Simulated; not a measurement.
# Run report: TiNi, single-point calculation (part 1 of 2)

System: TiNi (Pm-3m, 2 atoms in the cell).
Method: DFT PBEsol, scalar-relativistic, plane waves, PAW, spin-polarised.

The structure derives from an entry of the Crystallography Open Database.

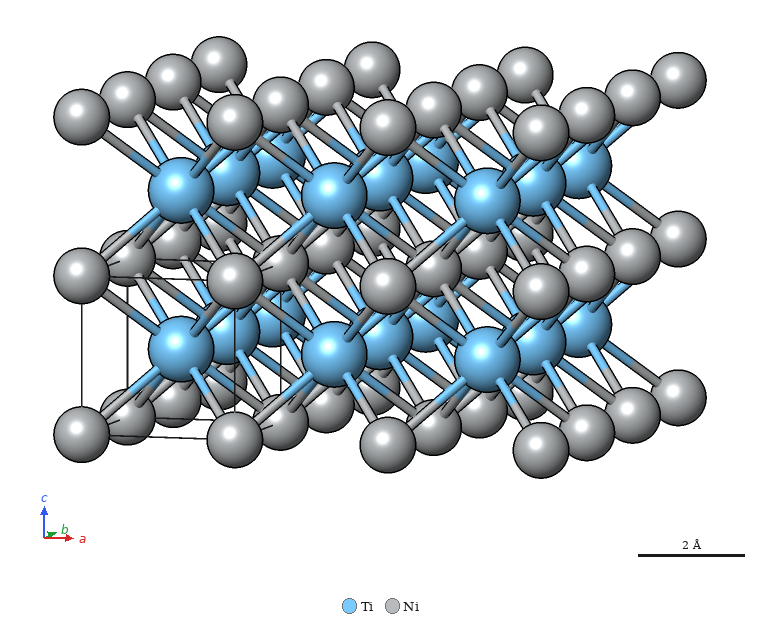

Fig. 1: The input geometry (ball-and-stick view of the cell of the calculation, repeated 3 × 3 × 2, seen slightly off an axis). Near neighbours in the crystal (not all of them lie inside the picture): Ti has 8 Ni at 2.63 Å; Ni has 8 Ti at 2.63 Å.

The input:
```yaml
crystal:
  lattice:
    - [3.0380685457, 0.0, 0.0]
    - [0.0, 3.0380685457, 0.0]
    - [0.0, 0.0, 3.0380685457]
  atoms:
    - { symbol: Ti, position: [0.5, 0.5, 0.5] }
    - { symbol: Ni, position: [0.0, 0.0, 0.0], spin: 0.8 }
basis:
  ecutwfc: 420
  ecutrho_ratio: 4
kpoints:
  mp_grid: { grid: [12, 12, 12] }
hamiltonian:
  xc: pbesol
scf:
  occupations: { method: gaussian, width: 0.05 }
output:
  forces: true
  stress: true
  eigenvalues: true
  populations: true
magnetization:
  spin_polarized: true
```

Launch command:
```bash
dft run input.yaml --threads 4 --pin off --max-ram 7168MiB --backend cpu --events-out ev --progress --plain --runs-dir out
```

What the program printed:
```
Engine: dft, aarch64-unknown-linux-gnu
Pseudopotentials: kind: paw
Pseudopotential: Ti, paw, valence charge 12, recommended cutoff 420 eV (normal), Ti.paw
Pseudopotential: Ni, paw, valence charge 18, recommended cutoff 420 eV (normal), Ni.paw
Functional definition: PBEsol
  exchange = pbesol_x
  correlation = pbesol_c
Crystal: 2 atoms, lattice volume = 28.041 Å³
Basis set: ecut = 420 eV, 515 PW (Γ), exchange–correlation on 48×48×48 points (8 copies of the dense FFT grid, shifted against one another)
Bands: 20, of which v1, the nominal top of the filled ones, is band 15 counted from 1 (14 counted from 0)
Symmetry: 48 space group operations
Space group: Pm-3m (ITA 221), of the structure as read, at distance tolerance 3.0e-5 Å
Magnetic group: BNS 221.92 (UNI 1594), of the structure as read, at distance tolerance 3.0e-5 Å
k-points: 84 of 1728
Non-local potential: Ti, projectors of the file, l = 0: 3, l = 1: 2, l = 2: 3, l = 3: 1
Non-local potential: Ni, projectors of the file, l = 0: 3, l = 1: 2, l = 2: 3, l = 3: 1
PAW form: soft (Blöchl's): semilocal exchange-correlation on the pseudo side does not see the compensation charge
PAW frozen core: Ti, regenerated for the run's functional, and the local potential with it (the file was generated under x = pbe(κ = 0.804, μ = 0.2195149727645171), c = pbe(β = 0.06672455060314922))
PAW frozen core: Ni, regenerated for the run's functional, and the local potential with it (the file was generated under x = pbe(κ = 0.804, μ = 0.2195149727645171), c = pbe(β = 0.06672455060314922))
PAW one-centre angular grid: Ti, 590 points (default); XC on 64 Gauss nodes
PAW one-centre angular grid: Ni, 590 points (default); XC on 64 Gauss nodes
Initial density: superposition of atomic densities (chi_scale 0.1, normalization cell)
Starting moments: Σ|m| = 0.8 μB on 1 of 2 sites
Initial wavefunctions: pseudopotential atomic-orbital guess
Functional: x = pbesol(κ = 0.804, μ = 0.12345679012345678), c = pbesol(β = 0.046)
SCF iter   1: F=—  HF=-8279.152713 eV  |F-HF|=—  |Δ(HF+E_count)|=         —  Δρ=7.08e-2 (↑7.08e-2 ↓4.17e-2)  dr2=1.60e0  dr2_m=4.98e-1  M=0.307 μB ∫|m|=0.310 μB  β_m=0.30  ethr=3.10e-3  ⟨swp⟩=3.3  Hψ=12507  notcnv=0
Mixer restart at iter 1: flushing history
preconditioner: auto → none  [metal: Δε(μ)=0.005 eV  Ē_g=4.862 eV  σ=0.050 eV  W_gap=0.06  n_scr=6 (ndim 8)  ℏωp=26.2 eV  f_vac=0.000  D(μ)=1.88/eV (n_scr^D=18)  sad-step TF]
SCF iter   2: F=—  HF=-8278.839750 eV  |F-HF|=—  |Δ(HF+E_count)|=   3.13e-1  Δρ=5.39e-2 (↑3.42e-2 ↓5.39e-2)  dr2=1.08e0  dr2_m=3.53e-1  M=0.258 μB ∫|m|=0.258 μB  β_m=0.55  ethr=3.10e-3  ⟨swp⟩=2.1  Hψ=5490  notcnv=0  defer=75
SCF iter   3: F=—  HF=-8279.937508 eV  |F-HF|=—  |Δ(HF+E_count)|=    1.10e0  Δρ=7.23e-2 (↑7.23e-2 ↓3.59e-2)  dr2=3.22e0  dr2_m=1.40e-1  M=0.178 μB ∫|m|=0.189 μB  β_m=0.40  ethr=3.10e-3  ⟨swp⟩=3.2  Hψ=6893  notcnv=0  defer=75  recentre
SCF iter   4: F=—  HF=-8279.372231 eV  |F-HF|=—  |Δ(HF+E_count)|=   5.65e-1  Δρ=2.54e-2 (↑1.24e-2 ↓2.54e-2)  dr2=1.23e-1  dr2_m=8.18e-2  M=0.167 μB ∫|m|=0.169 μB  β_m=0.51  ethr=3.10e-3  ⟨swp⟩=2.8  Hψ=6884  notcnv=0  defer=69
SCF iter   5: F=—  HF=-8279.539132 eV  |F-HF|=—  |Δ(HF+E_count)|=   1.67e-1  Δρ=3.98e-3 (↑1.57e-3 ↓3.98e-3)  dr2=5.00e-3  dr2_m=8.69e-4  M=0.096 μB ∫|m|=0.097 μB  β_m=0.68  ethr=4.09e-4  ⟨swp⟩=2.8  Hψ=5936  notcnv=0  defer=67
SCF iter   6: F=—  HF=-8279.536746 eV  |F-HF|=—  |Δ(HF+E_count)|=   2.39e-3  Δρ=1.43e-3 (↑1.43e-3 ↓8.07e-4)  dr2=1.01e-3  dr2_m=3.98e-5  M=0.088 μB ∫|m|=0.088 μB  β_m=0.81  ethr=1.67e-5  ⟨swp⟩=1.9  Hψ=5232  notcnv=0  defer=72
SCF iter   7: F=—  HF=-8279.537267 eV  |F-HF|=—  |Δ(HF+E_count)|=   5.21e-4  Δρ=1.50e-3 (↑1.50e-3 ↓1.29e-3)  dr2=1.84e-3  dr2_m=5.17e-6  M=0.086 μB ∫|m|=0.086 μB  β_m=0.90  ethr=3.35e-6  ⟨swp⟩=1.0  Hψ=3412  notcnv=0  defer=66
SCF iter   8: F=—  HF=-8279.537366 eV  |F-HF|=—  |Δ(HF+E_count)|=   9.97e-5  Δρ=4.07e-4 (↑3.56e-4 ↓4.07e-4)  dr2=1.81e-4  dr2_m=2.44e-7  M=0.085 μB ∫|m|=0.085 μB  β_m=0.95  ethr=3.35e-6  ⟨swp⟩=2.0  Hψ=4229  notcnv=0  defer=66
SCF iter   9: F=—  HF=-8279.537387 eV  |F-HF|=—  |Δ(HF+E_count)|=   2.05e-5  Δρ=7.15e-5 (↑5.95e-5 ↓7.15e-5)  dr2=4.96e-6  dr2_m=1.82e-8  M=0.085 μB ∫|m|=0.085 μB  β_m=0.98  ethr=6.05e-7  ⟨swp⟩=2.0  Hψ=4152  notcnv=0  defer=66
SCF iter  10: F=—  HF=-8279.537388 eV  |F-HF|=—  |Δ(HF+E_count)|=   8.12e-7  Δρ=1.92e-5 (↑1.92e-5 ↓1.36e-5)  dr2=2.26e-7  dr2_m=1.07e-8  M=0.085 μB ∫|m|=0.085 μB  β_m=0.99  ethr=1.65e-8  ⟨swp⟩=2.1  Hψ=4452  notcnv=0  defer=66
SCF iter  11: F=—  HF=-8279.537388 eV  |F-HF|=—  |Δ(HF+E_count)|=   3.60e-8  Δρ=7.37e-6 (↑4.66e-6 ↓7.37e-6)  dr2=9.26e-9  dr2_m=7.01e-9  M=0.084 μB ∫|m|=0.084 μB  β_m=0.99  ethr=7.55e-10  ⟨swp⟩=2.0  Hψ=4551  notcnv=0  defer=66
SCF iter  12: F=—  HF=-8279.537388 eV  |F-HF|=—  |Δ(HF+E_count)|=   2.61e-8  Δρ=7.71e-6 (↑7.71e-6 ↓2.84e-6)  dr2=8.97e-9  dr2_m=6.22e-9  M=0.084 μB ∫|m|=0.084 μB  β_m=1.00  ethr=3.09e-11  ⟨swp⟩=2.0  Hψ=5516  notcnv=0  defer=66
SCF iter  13: F=—  HF=-8279.537388 eV  |F-HF|=—  |Δ(HF+E_count)|=   5.66e-8  Δρ=4.51e-6 (↑2.15e-6 ↓4.51e-6)  dr2=8.02e-9  dr2_m=9.59e-10  M=0.081 μB ∫|m|=0.081 μB  β_m=0.93  ethr=2.99e-11  ⟨swp⟩=2.5  Hψ=6214  notcnv=0  defer=66
SCF iter  14: F=—  HF=-8279.537388 eV  |F-HF|=—  |Δ(HF+E_count)|=   1.13e-8  Δρ=2.93e-6 (↑2.73e-6 ↓2.93e-6)  dr2=7.06e-9  dr2_m=1.67e-10  M=0.080 μB ∫|m|=0.080 μB  β_m=0.97  ethr=2.67e-11  ⟨swp⟩=2.1  Hψ=5609  notcnv=0  defer=66
SCF iter  15: F=-8279.537388 eV  HF=-8279.537388 eV  |F-HF|=3.49e-9  |Δ(HF+E_count)|=   1.49e-9  Δρ=1.98e-6 (↑1.98e-6 ↓1.97e-6)  dr2=3.67e-9  dr2_m=2.55e-11  M=0.079 μB ∫|m|=0.079 μB  ethr=2.35e-11  ⟨swp⟩=3.6  Hψ=10301  notcnv=0
SCF 1 converged in 15 iterations: F = -8279.537388 eV  dr2 = 3.67e-9
  greatest PAW one-centre occupation: 1.001 electrons in one spin orbital (limit 2), on the Ni atom at site 1 (counted from 0), in its partial waves of l = 1
Starting moments: Σ|m| = 4 μB on 2 of 2 sites
```

Cost: the PBEsol single point behind this (2 atoms in its input) took 7.7 s on 4 threads of Arm Neoverse V1, with a peak memory of 0.42 GiB. The host was shared with other jobs. The program was a development build.
